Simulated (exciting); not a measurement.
# The S K edge of HfS₂: the core exciton

HfS₂ in the trigonal space group P3̄m1; a = 3.640 Å and c = 6.056 Å. The absorbing S atom has three Hf at 2.54 Å as nearest neighbours. The S K edge comes from the Bethe–Salpeter equation on LDA bands in exciting, an all-electron program, with 30 empty bands on 5 × 5 × 2 k-points and a Lorentzian half width of 0.45 eV. The legend names which part of the interaction between the excited electron and the core hole is kept.

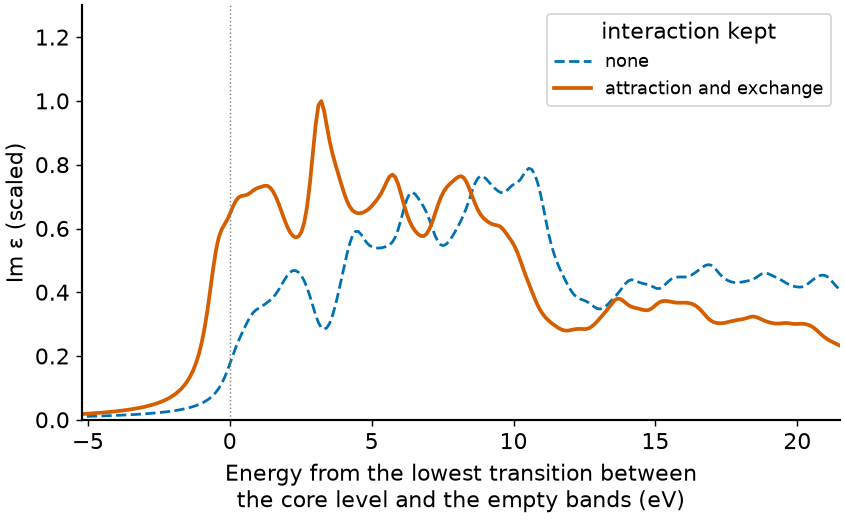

In the range drawn the curve without any interaction is highest at 8.9 and 10.6 eV, the one with the full interaction at 3.2 eV. Of the absorption drawn, the part below 3 eV rises from 12 to 24 %: the attraction between the electron and the hole moves weight down. The first bright line lies 0.5 eV below the plot's zero: there the electron is bound to the core hole, though the broadening merges the line with its neighbours. On 50 k-points such energies aren't converged. Leaving out the exchange part of the interaction changes the curve by at most 1 % of its height. Small wiggles at higher energy come partly from the coarse mesh. The cell comes from a calculation, not from diffraction.

Measured cost of this study's runs, whether or not they are used above (exciting, LDA, LAPW, HfS2, 3 atoms, k-mesh 5×5×2), on shared hosts:

| run | empty bands | hardware | runs | wall time |
| --- | --- | --- | --- | --- |
| SCF | – | 2 MPI ranks of Intel Xeon at 2.50GHz (Skylake/Cascade Lake) | 2 | 87 to 92 s each |
| core-level BSE | 30 | 2 MPI ranks of Intel Xeon at 2.50GHz (Skylake/Cascade Lake) | 1 | 45 min |
| independent-particle core spectrum, from stored matrix elements | 30 | 2 threads of Intel Xeon at 2.50GHz (Skylake/Cascade Lake) | 1 | 4.5 s |
| core-level BSE without exchange, from stored matrix elements | 30 | 2 threads of Intel Xeon at 2.50GHz (Skylake/Cascade Lake) | 1 | 62 s |

Each time is that of one step. Some steps read the files of earlier runs, which need not all be listed here.
